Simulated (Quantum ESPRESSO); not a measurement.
# How volume moves the moments of CaFeAsF

How does volume change the magnetic state of CaFeAsF?

Method: PBE; plane waves with GBRV 1.5 PBE potentials, no spin-orbit coupling, in Quantum ESPRESSO 7.5.

## (1) The structure

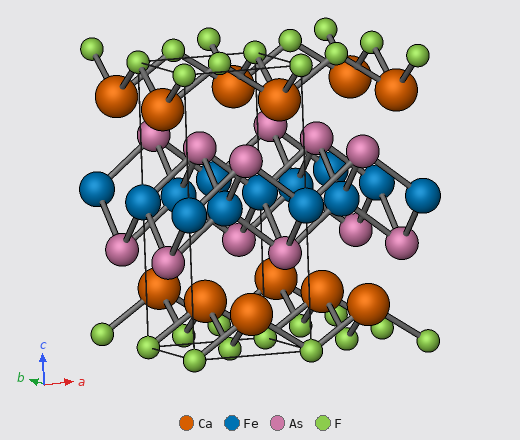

The starting structure, seen from a free direction (calcium orange, iron blue, arsenic pink, fluorine green). 2×2×1 cells are drawn. Some periodic images of atoms are drawn too.

The cell comes from Materials Project 2023-11-01, a database of computed structures, and need not be the stable phase.

## (2) Volume 0.92, ferro ++

All lengths scale alike; the factor is that of the volume. Atoms keep their fractional places. Seeded atoms are those given a starting moment.

The input, pw.in:

```
&CONTROL
  calculation = 'scf'
  prefix = 'pwscf'
  outdir = './tmp'
  pseudo_dir = './pseudo'
  disk_io = 'nowf'
  tprnfor = .true.
  tstress = .true.
/
&SYSTEM
  ibrav = 0
  nat = 8
  ntyp = 4
  ecutwfc = 40
  ecutrho = 280
  nbnd = 53
  occupations = 'smearing'
  smearing = 'fd'
  degauss = 0.00367493
  nspin = 2
  starting_magnetization(1) = 0
  starting_magnetization(2) = 0.175
  starting_magnetization(3) = 0
  starting_magnetization(4) = 0
/
&ELECTRONS
  conv_thr = 1.6d-08
  electron_maxstep = 150
  mixing_beta = 0.3
/
ATOMIC_SPECIES
Ca     40.0780 ca_pbe_v1.uspp.F.UPF
Fe     55.8450 fe_pbe_v1.5.uspp.F.UPF
As     74.9216 as_pbe_v1.uspp.F.UPF
F      18.9984 f_pbe_v1.4.uspp.F.UPF
CELL_PARAMETERS bohr
   7.2291825206    0.0000000000    0.0000000000
   0.0000000000    7.3172927177    0.0000000000
   0.0000000000    0.0000000000   16.5761085146
ATOMIC_POSITIONS crystal
Ca      0.5000000000    0.0000000000    0.1440950000
Ca      0.0000000000    0.5000000000    0.8559050000
Fe      0.5000000000    0.5000000000    0.4918570000
Fe      0.0000000000    0.0000000000    0.5081430000
As      0.5000000000    0.0000000000    0.6809000000
As      0.0000000000    0.5000000000    0.3191000000
F       0.5000000000    0.5000000000    0.0005490000
F       0.0000000000    0.0000000000    0.9994510000
K_POINTS automatic
8 8 4 0 0 0
```

Launch:

```
OMP_NUM_THREADS=1 mpirun -n 4 pw.x -nk 4 -in pw.in > pw.out
```

The log of the run:

```text
Program PWSCF v.7.5 starts

     Message from routine setup:
     using ibrav=0 with symmetry is DISCOURAGED, use correct ibrav instead

     K-points division:     npool     =       4
     Subspace diagonalization in iterative solution of the eigenvalue problem:

     bravais-lattice index     =            0
     lattice parameter (alat)  =       7.2292  a.u.
     unit-cell volume          =     876.8437 (a.u.)^3
     number of atoms/cell      =            8
     number of atomic types    =            4
     number of electrons       =        76.00
     number of Kohn-Sham states=           53
     kinetic-energy cutoff     =      40.0000  Ry
     charge density cutoff     =     280.0000  Ry
     scf convergence threshold =      1.6E-08
     mixing beta               =       0.3000
     number of iterations used =            8  plain     mixing
     Exchange-correlation=  SLA  PW   PBX  PBC
                           (   1   4   3   4   0   0   0)

     celldm(1)=   7.229183  celldm(2)=   0.000000  celldm(3)=   0.000000
     celldm(4)=   0.000000  celldm(5)=   0.000000  celldm(6)=   0.000000

     crystal axes: (cart. coord. in units of alat)
               a(1) = (   1.000000   0.000000   0.000000 )
               a(2) = (   0.000000   1.012188   0.000000 )
               a(3) = (   0.000000   0.000000   2.292944 )

     reciprocal axes: (cart. coord. in units 2 pi/alat)
               b(1) = (  1.000000  0.000000  0.000000 )
               b(2) = (  0.000000  0.987959  0.000000 )
               b(3) = (  0.000000  0.000000  0.436121 )

     PseudoPot. # 1 for Ca read from file:
     ca_pbe_v1.uspp.F.UPF
     Pseudo is Ultrasoft + core correction, Zval = 10.0

     PseudoPot. # 2 for Fe read from file:
     fe_pbe_v1.5.uspp.F.UPF
     Pseudo is Ultrasoft + core correction, Zval = 16.0

     PseudoPot. # 3 for As read from file:
     as_pbe_v1.uspp.F.UPF
     Pseudo is Ultrasoft + core correction, Zval =  5.0

     PseudoPot. # 4 for F  read from file:
     f_pbe_v1.4.uspp.F.UPF
     Pseudo is Ultrasoft, Zval =  7.0

     atomic species   valence    mass     pseudopotential
     Ca               10.00    40.07800     Ca( 1.00)
     Fe               16.00    55.84500     Fe( 1.00)
     As                5.00    74.92160     As( 1.00)
     F                 7.00    18.99840     F ( 1.00)

     Starting magnetic structure
     atomic species   magnetization
     Ca              0.000
     Fe              0.175
     As              0.000
     F               0.000

      8 Sym. Ops., with inversion, found ( 4 have fractional translation)

   Cartesian axes

     site n.     atom                  positions (alat units)
         1        Ca     tau(   1) = (   0.5000000   0.0000000   0.3304017  )
         2        Ca     tau(   2) = (   0.0000000   0.5060941   1.9625420  )
         3        Fe     tau(   3) = (   0.5000000   0.5060941   1.1278004  )
         4        Fe     tau(   4) = (   0.0000000   0.0000000   1.1651433  )
         5        As     tau(   5) = (   0.5000000   0.0000000   1.5612654  )
         6        As     tau(   6) = (   0.0000000   0.5060941   0.7316783  )
         7        F      tau(   7) = (   0.5000000   0.5060941   0.0012588  )
         8        F      tau(   8) = (   0.0000000   0.0000000   2.2916849  )

     number of k points=    75  Fermi-Dirac smearing, width (Ry)=  0.0037
                       cart. coord. in units 2pi/alat
        k(    1) = (   0.0000000   0.0000000   0.0000000), wk =   0.0039062
        k(    2) = (   0.0000000   0.0000000   0.1090302), wk =   0.0078125
        k(    3) = (   0.0000000   0.0000000  -0.2180603), wk =   0.0039062
        k(    4) = (   0.0000000   0.1234948   0.0000000), wk =   0.0078125
        k(    5) = (   0.0000000   0.1234948   0.1090302), wk =   0.0156250
        [... 70 further k-points ...]

     Dense  grid:    69413 G-vectors     FFT dimensions: (  40,  40,  90)

     Smooth grid:    30067 G-vectors     FFT dimensions: (  30,  30,  72)

     Check: negative core charge=   -0.000015
     Generating pointlists ...
     new r_m :   0.2475 (alat units)  1.7892 (a.u.) for type    1
     new r_m :   0.2631 (alat units)  1.9022 (a.u.) for type    2
     new r_m :   0.2631 (alat units)  1.9022 (a.u.) for type    3
     new r_m :   0.2475 (alat units)  1.7892 (a.u.) for type    4

     Initial potential from superposition of free atoms

     starting charge      73.9886, renormalised to      76.0000
     Starting wfcs are   62 randomized atomic wfcs

     Self-consistent Calculation

     iteration #  1     ecut=    40.00 Ry     beta= 0.30
     Davidson diagonalization with overlap
     ethr =  1.00E-02,  avg # of iterations =  5.2

     total energy              =    -788.97748977 Ry
     estimated scf accuracy    <      90.04337996 Ry

     total magnetization       =     0.32 Bohr mag/cell
     absolute magnetization    =     0.84 Bohr mag/cell

     iteration #  2     ecut=    40.00 Ry     beta= 0.30
     Davidson diagonalization with overlap
     ethr =  1.00E-02,  avg # of iterations =  7.2

     total energy              =    -815.64895857 Ry
     estimated scf accuracy    <     402.21516840 Ry

     total magnetization       =     0.00 Bohr mag/cell
     absolute magnetization    =     0.12 Bohr mag/cell

     [... further iterations left out ...]

     iteration # 20     ecut=    40.00 Ry     beta= 0.30
     Davidson diagonalization with overlap
     ethr =  2.53E-11,  avg # of iterations =  3.1

     total energy              =    -829.02562446 Ry
     estimated scf accuracy    <       0.00000002 Ry

     total magnetization       =     4.93 Bohr mag/cell
     absolute magnetization    =     5.34 Bohr mag/cell

     iteration # 21     ecut=    40.00 Ry     beta= 0.30
     Davidson diagonalization with overlap
     ethr =  2.53E-11,  avg # of iterations =  2.0

     Magnetic moment per site  (integrated on atomic sphere of radius R)
     atom   1 (R=0.247)  charge=  7.5173  magn=  0.0036
     atom   2 (R=0.247)  charge=  7.5173  magn=  0.0036
     atom   3 (R=0.263)  charge= 14.2342  magn=  2.4374
     atom   4 (R=0.263)  charge= 14.2342  magn=  2.4374
     atom   5 (R=0.263)  charge=  2.7033  magn= -0.0413
     atom   6 (R=0.263)  charge=  2.7033  magn= -0.0413
     atom   7 (R=0.247)  charge=  7.0221  magn=  0.0022
     atom   8 (R=0.247)  charge=  7.0221  magn=  0.0022

     End of self-consistent calculation

     Number of k-points >= 100: set verbosity='high' to print the bands.

     the Fermi energy is     9.9763 ev

!    total energy              =    -829.02562448 Ry
     estimated scf accuracy    <          7.7E-10 Ry
     smearing contrib. (-TS)   =      -0.00273239 Ry
     internal energy E=F+TS    =    -829.02289209 Ry

     The total energy is F=E-TS. E is the sum of the following terms:
     one-electron contribution =    -504.49519116 Ry
     hartree contribution      =     284.21922078 Ry
     xc contribution           =    -164.48170529 Ry
     ewald contribution        =    -444.26521642 Ry

     total magnetization       =     4.93 Bohr mag/cell
     absolute magnetization    =     5.34 Bohr mag/cell

     convergence has been achieved in  21 iterations

     Forces acting on atoms (cartesian axes, Ry/au):

     atom    1 type  1   force =     0.00000000    0.00000000    0.01952900
     atom    2 type  1   force =     0.00000000    0.00000000   -0.01952900
     atom    3 type  2   force =     0.00000000    0.00000000    0.01890268
     atom    4 type  2   force =     0.00000000    0.00000000   -0.01890268
     atom    5 type  3   force =     0.00000000    0.00000000   -0.02361212
     atom    6 type  3   force =     0.00000000    0.00000000    0.02361212
     atom    7 type  4   force =     0.00000000    0.00000000    0.00061438
     atom    8 type  4   force =     0.00000000    0.00000000   -0.00061438

     Total force =     0.050924     Total SCF correction =     0.000022

     Computing stress (Cartesian axis) and pressure

          total   stress  (Ry/bohr**3)                   (kbar)     P=       -1.56
   0.00004508   0.00000000   0.00000000            6.63        0.00        0.00
   0.00000000  -0.00014785   0.00000000            0.00      -21.75        0.00
   0.00000000   0.00000000   0.00007106            0.00        0.00       10.45

=------------------------------------------------------------------------------=
   JOB DONE.
=------------------------------------------------------------------------------=
```

Run time: 11 min. Hardware: 4 MPI ranks of Intel Xeon at 2.50GHz (Skylake/Cascade Lake), shared host; peak memory 1.1 GiB.

Spin moment in the atom's sphere by atom:

```tsv
atom	spin moment in the atom's sphere (μB)
Ca1	0.00
Ca2	0.00
Fe3	2.44
Fe4	2.44
As5	-0.04
As6	-0.04
F7	0.00
F8	0.00
```

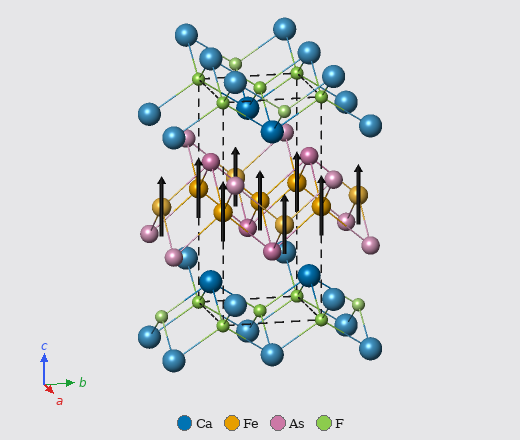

Spin moment in the atom's sphere as arrows, the longest 2.44 μB. Up and down stand for the sign. Arrows give size and sign along the axis of quantisation, drawn up and down the page. Some periodic images of atoms are drawn too.

Numbers from this step:

```
smearing term TS : 0.03718 eV
pressure         : -0.1555 GPa
net moment       : 4.932 μB
integrated |m|   : 5.344 μB
final state      : ferromagnetic
```

## (3) Volume 0.92, antiferro +-

pw.in: that of step 2 with these lines changed.

```diff
@@ -12,6 +12,6 @@
   nat = 8
-  ntyp = 4
+  ntyp = 5
   ecutwfc = 40
   ecutrho = 280
-  nbnd = 53
+  nbnd = 50
   occupations = 'smearing'
@@ -22,4 +22,5 @@
   starting_magnetization(2) = 0.175
-  starting_magnetization(3) = 0
+  starting_magnetization(3) = -0.175
   starting_magnetization(4) = 0
+  starting_magnetization(5) = 0
 /
@@ -32,3 +33,4 @@
 Ca     40.0780 ca_pbe_v1.uspp.F.UPF
-Fe     55.8450 fe_pbe_v1.5.uspp.F.UPF
+Fe1    55.8450 fe_pbe_v1.5.uspp.F.UPF
+Fe2    55.8450 fe_pbe_v1.5.uspp.F.UPF
 As     74.9216 as_pbe_v1.uspp.F.UPF
@@ -42,4 +44,4 @@
 Ca      0.0000000000    0.5000000000    0.8559050000
-Fe      0.5000000000    0.5000000000    0.4918570000
-Fe      0.0000000000    0.0000000000    0.5081430000
+Fe1     0.5000000000    0.5000000000    0.4918570000
+Fe2     0.0000000000    0.0000000000    0.5081430000
 As      0.5000000000    0.0000000000    0.6809000000
```

The log of the run:

```text
     [... lines left out ...]
Program PWSCF v.7.5 starts
     [... lines left out ...]
     number of atoms/cell      =            8
     [... lines left out ...]
     number of electrons       =        76.00
     number of Kohn-Sham states=           50
     kinetic-energy cutoff     =      40.0000  Ry
     charge density cutoff     =     280.0000  Ry
     scf convergence threshold =      1.6E-08
     [... lines left out ...]
      4 Sym. Ops. (no inversion) found
     [... lines left out ...]
     number of k points=    75  Fermi-Dirac smearing, width (Ry)=  0.0037
     [... lines left out ...]
     iteration # 22     ecut=    40.00 Ry     beta= 0.30
     [... lines left out ...]
     Magnetic moment per site  (integrated on atomic sphere of radius R)
     atom   1 (R=0.247)  charge=  7.5157  magn= -0.0001
     atom   2 (R=0.247)  charge=  7.5157  magn=  0.0001
     atom   3 (R=0.263)  charge= 14.2471  magn=  2.3256
     atom   4 (R=0.263)  charge= 14.2472  magn= -2.3256
     atom   5 (R=0.263)  charge=  2.7080  magn=  0.0044
     atom   6 (R=0.263)  charge=  2.7080  magn= -0.0044
     atom   7 (R=0.247)  charge=  7.0223  magn= -0.0024
     atom   8 (R=0.247)  charge=  7.0223  magn=  0.0024
     [... lines left out ...]
     the Fermi energy is    10.2828 ev
!    total energy              =    -829.03363767 Ry
     estimated scf accuracy    <          8.6E-09 Ry
     smearing contrib. (-TS)   =      -0.00290327 Ry
     [... lines left out ...]
     total magnetization       =     0.00 Bohr mag/cell
     absolute magnetization    =     5.19 Bohr mag/cell
     convergence has been achieved in  22 iterations
     [... lines left out ...]
     Total force =     0.083621     Total SCF correction =     0.000058
     [... lines left out ...]
          total   stress  (Ry/bohr**3)                   (kbar)     P=       -3.71
     [... lines left out ...]
```

Wall time 10 min (4 MPI ranks); peak memory 1.1 GiB; 41 min of CPU time.

Spin moment in the atom's sphere by atom:

```tsv
atom	spin moment in the atom's sphere (μB)
Ca1	0.00
Ca2	0.00
Fe3	2.33
Fe4	-2.33
As5	0.00
As6	0.00
F7	0.00
F8	0.00
```

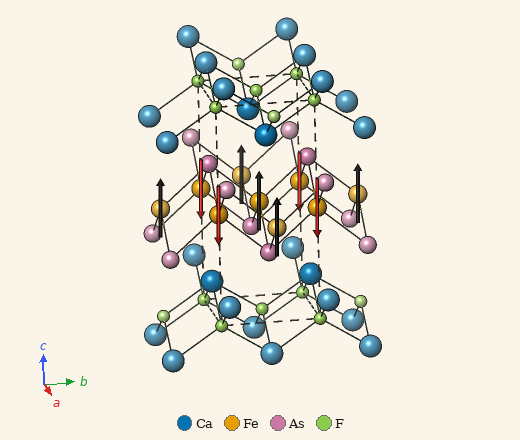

Spin moment in the atom's sphere as arrows, the longest 2.33 μB. Up and down stand for the sign. Arrows give size and sign along the axis of quantisation, drawn up and down the page. The two directions have two colours. Some periodic images of atoms are drawn too.

Read from the output:

* smearing term TS: 0.03950 eV
* pressure: -0.371 GPa
* net moment: 0 μB
* integrated |m|: 5.192 μB
* final state: antiferromagnetic

## (4) Volume 0.92, no spin polarisation

pw.in: that of step 3 with these lines changed.

```diff
@@ -12,3 +12,3 @@
   nat = 8
-  ntyp = 5
+  ntyp = 4
   ecutwfc = 40
@@ -19,8 +19,2 @@
   degauss = 0.00367493
-  nspin = 2
-  starting_magnetization(1) = 0
-  starting_magnetization(2) = 0.175
-  starting_magnetization(3) = -0.175
-  starting_magnetization(4) = 0
-  starting_magnetization(5) = 0
 /
@@ -33,4 +27,3 @@
 Ca     40.0780 ca_pbe_v1.uspp.F.UPF
-Fe1    55.8450 fe_pbe_v1.5.uspp.F.UPF
-Fe2    55.8450 fe_pbe_v1.5.uspp.F.UPF
+Fe     55.8450 fe_pbe_v1.5.uspp.F.UPF
 As     74.9216 as_pbe_v1.uspp.F.UPF
@@ -44,4 +37,4 @@
 Ca      0.0000000000    0.5000000000    0.8559050000
-Fe1     0.5000000000    0.5000000000    0.4918570000
-Fe2     0.0000000000    0.0000000000    0.5081430000
+Fe      0.5000000000    0.5000000000    0.4918570000
+Fe      0.0000000000    0.0000000000    0.5081430000
 As      0.5000000000    0.0000000000    0.6809000000
```

The log of the run:

```text
     [... lines left out ...]
Program PWSCF v.7.5 starts
     [... lines left out ...]
     number of atoms/cell      =            8
     [... lines left out ...]
     number of electrons       =        76.00
     number of Kohn-Sham states=           50
     kinetic-energy cutoff     =      40.0000  Ry
     charge density cutoff     =     280.0000  Ry
     scf convergence threshold =      1.6E-08
     [... lines left out ...]
      8 Sym. Ops., with inversion, found ( 4 have fractional translation)
     [... lines left out ...]
     number of k points=    75  Fermi-Dirac smearing, width (Ry)=  0.0037
     [... lines left out ...]
     iteration # 21     ecut=    40.00 Ry     beta= 0.30
     [... lines left out ...]
     the Fermi energy is    10.1506 ev
!    total energy              =    -828.99200568 Ry
     estimated scf accuracy    <          8.1E-09 Ry
     smearing contrib. (-TS)   =      -0.00364236 Ry
     [... lines left out ...]
     convergence has been achieved in  21 iterations
     [... lines left out ...]
     Total force =     0.147537     Total SCF correction =     0.000052
     [... lines left out ...]
          total   stress  (Ry/bohr**3)                   (kbar)     P=      -49.37
     [... lines left out ...]
```

The job ended after 5.3 min (4 MPI ranks; peak memory 0.83 GiB).

This step gave:

| Property | Result |
| --- | --- |
| smearing term TS | 0.04956 eV |
| pressure | -4.937 GPa |
| final state | non-magnetic (no spin polarisation) |

## (5) Volume 1.08, ferro ++

pw.in: that of step 4 with these lines changed.

```diff
@@ -15,3 +15,3 @@
   ecutrho = 280
-  nbnd = 50
+  nbnd = 53
   occupations = 'smearing'
@@ -19,2 +19,7 @@
   degauss = 0.00367493
+  nspin = 2
+  starting_magnetization(1) = 0
+  starting_magnetization(2) = 0.175
+  starting_magnetization(3) = 0
+  starting_magnetization(4) = 0
 /
@@ -31,5 +36,5 @@
 CELL_PARAMETERS bohr
-   7.2291825206    0.0000000000    0.0000000000
-   0.0000000000    7.3172927177    0.0000000000
-   0.0000000000    0.0000000000   16.5761085146
+   7.6260766469    0.0000000000    0.0000000000
+   0.0000000000    7.7190242401    0.0000000000
+   0.0000000000    0.0000000000   17.4861644008
 ATOMIC_POSITIONS crystal
```

The log of the run:

```text
     [... lines left out ...]
Program PWSCF v.7.5 starts
     [... lines left out ...]
     number of atoms/cell      =            8
     [... lines left out ...]
     number of electrons       =        76.00
     number of Kohn-Sham states=           53
     kinetic-energy cutoff     =      40.0000  Ry
     charge density cutoff     =     280.0000  Ry
     scf convergence threshold =      1.6E-08
     [... lines left out ...]
      8 Sym. Ops., with inversion, found ( 4 have fractional translation)
     [... lines left out ...]
     number of k points=    75  Fermi-Dirac smearing, width (Ry)=  0.0037
     [... lines left out ...]
     iteration # 21     ecut=    40.00 Ry     beta= 0.30
     [... lines left out ...]
     Magnetic moment per site  (integrated on atomic sphere of radius R)
     atom   1 (R=0.247)  charge=  7.6639  magn=  0.0070
     atom   2 (R=0.247)  charge=  7.6639  magn=  0.0070
     atom   3 (R=0.263)  charge= 14.3389  magn=  3.0147
     atom   4 (R=0.263)  charge= 14.3389  magn=  3.0147
     atom   5 (R=0.263)  charge=  2.9565  magn=  0.0128
     atom   6 (R=0.263)  charge=  2.9565  magn=  0.0128
     atom   7 (R=0.247)  charge=  7.1285  magn=  0.0065
     atom   8 (R=0.247)  charge=  7.1285  magn=  0.0065
     [... lines left out ...]
     the Fermi energy is     8.0394 ev
!    total energy              =    -828.97791337 Ry
     estimated scf accuracy    <          6.9E-09 Ry
     smearing contrib. (-TS)   =      -0.00265289 Ry
     [... lines left out ...]
     total magnetization       =     6.36 Bohr mag/cell
     absolute magnetization    =     6.62 Bohr mag/cell
     convergence has been achieved in  21 iterations
     [... lines left out ...]
     Total force =     0.060389     Total SCF correction =     0.000106
     [... lines left out ...]
          total   stress  (Ry/bohr**3)                   (kbar)     P=      -85.14
     [... lines left out ...]
```

It took 11 min on 4 MPI ranks; peak memory 1.2 GiB.

Numbers from this step:

```yaml
smearing_term_ts: 0.03609 eV
pressure: -8.514 GPa
net_moment: 6.358 μB
integrated_m: 6.616 μB
final_state: ferromagnetic
largest_moment: 3.015 μB
```

[end of part 1 of 2]

[Logs and program files are shortened in this print: banners, set-up blocks, solver, clock and traceback lines can be left out without a mark of their own.]

[Logs are printed without paths, hosts, clocks, repeated set-up lines and the standing remarks that a program may print on its own settings, such as how far it seeks lower states.]

[Hosts, paths, dates, database ids (printed as entryN), source tags and the programs' standing remarks are cut or masked in the printed files.]

[Where a cell is said to come from a database of computed structures, the database is the Materials Project.]
